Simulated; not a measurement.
# Which magnetic order has the lowest energy in NiO?

NiO (space group Fm3̄m, No. 225); a = 4.172 Å. Several collinear patterns were run to self-consistency, and a Heisenberg model was made from the exchange couplings of one of them. Level: PBEsol+U, with U = 6 eV on Ni d.

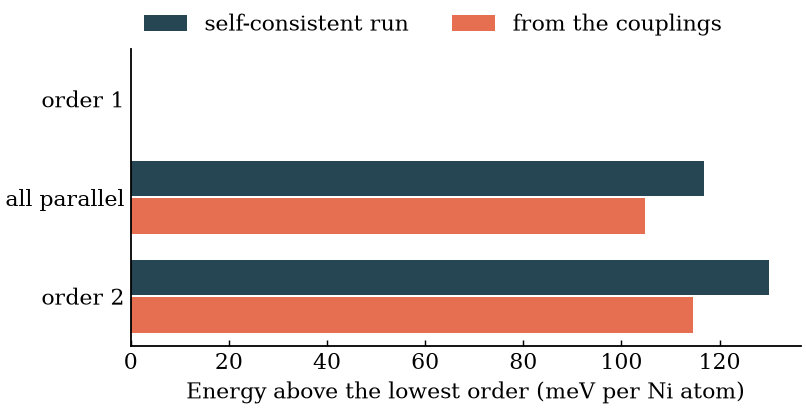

The table tells how many Ni neighbours at a given distance are antiparallel, for the strongest couplings that tell these orders apart (J in meV). Turning one neighbour from parallel to antiparallel adds 2J to the energy per atom.

| order | of 12 at 2.95 Å (J = 0.63) | of 6 at 4.17 Å (J = −9.29) | self-consistent (meV) | from couplings (meV) |
| --- | --- | --- | --- | --- |
| order 1 | 6 | 6 | 0.00 | 0.00 |
| all parallel | 0 | 0 | 116.9 | 104.8 |
| order 2 | 8 | 0 | 130.0 | 114.5 |

Of the three collinear orders, order 1 is lowest, 116.9 meV under the parallel one. By the couplings that comes mainly from the neighbours at 4.17 Å, of which 6 point the other way in order 1 and none in the parallel one. Order 2 costs the most, 130.0 meV. Other patterns weren't tried. The couplings were taken from small rotations of the moments in the lowest state alone, yet they place the other orders to within 15.5 meV. The measured Néel temperature is about 523 K (arXiv:1210.6675).

Values given without a source come from calculations.

Wall times of the underlying runs (PBEsol+U, spin-polarised, NiO, cutoff 420 eV), all on 4 threads of Arm Neoverse V1, shared host:

| run | atoms | k-mesh | wall time |
| --- | --- | --- | --- |
| SCF | 2 | 12×12×12 | 3.1 s |
| SCF | 4 | 12×6×12 | 2.3 s |
| SCF | 4 | 12×12×6 | 3.4 s |
| SCF, exchange couplings and bands, from a saved state | 4 | 12×12×6 | 12 min |

Each time is that of one step. Some steps read the files of earlier runs, which need not all be listed here.
